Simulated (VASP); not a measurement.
# PbTe: electron bands

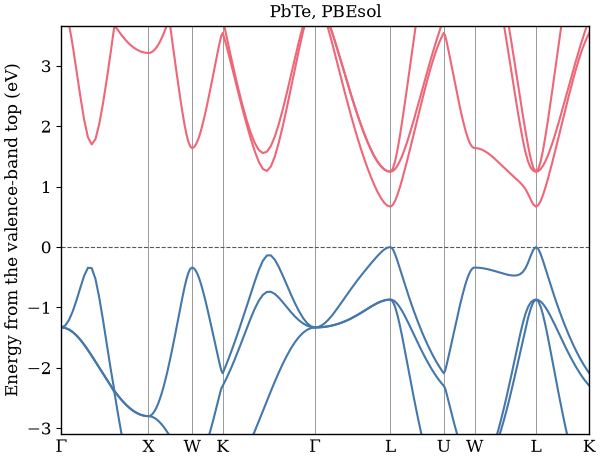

PbTe, cubic, space group Fm3̄m (No. 225); a = 6.462 Å. The plot shows bands calculated in VASP with the PBEsol functional (10 × 10 × 10 k-points). Zero is the top of the valence band.

Both band edges lie at L on this path. The smallest gap on the path, 0.67 eV, is a vertical one to within 0.01 eV. Spin–orbit coupling is left out; with Pb and Te in the crystal it would split and shift some of these bands, gaps included.

| point | highest filled (eV) | lowest empty (eV) | difference (eV) |
| --- | --- | --- | --- |
| Γ | −1.33 | 4.06 | 5.39 |
| X | −2.80 | 3.21 | 6.02 |
| W | −0.34 | 1.64 | 1.98 |
| K | −2.09 | 3.55 | 5.64 |
| L | 0.00 | 0.67 | 0.67 |
| U | −2.09 | 3.55 | 5.64 |

Some of these levels lie outside the frame of the plot.

Cost of the run (VASP, SCF and bands, PBEsol, TePb, 2 atoms, k-mesh 10×10×10, cutoff 400 eV): 21 s of wall time on 4 MPI ranks of Intel Xeon 6975P-C (Granite Rapids), shared host.
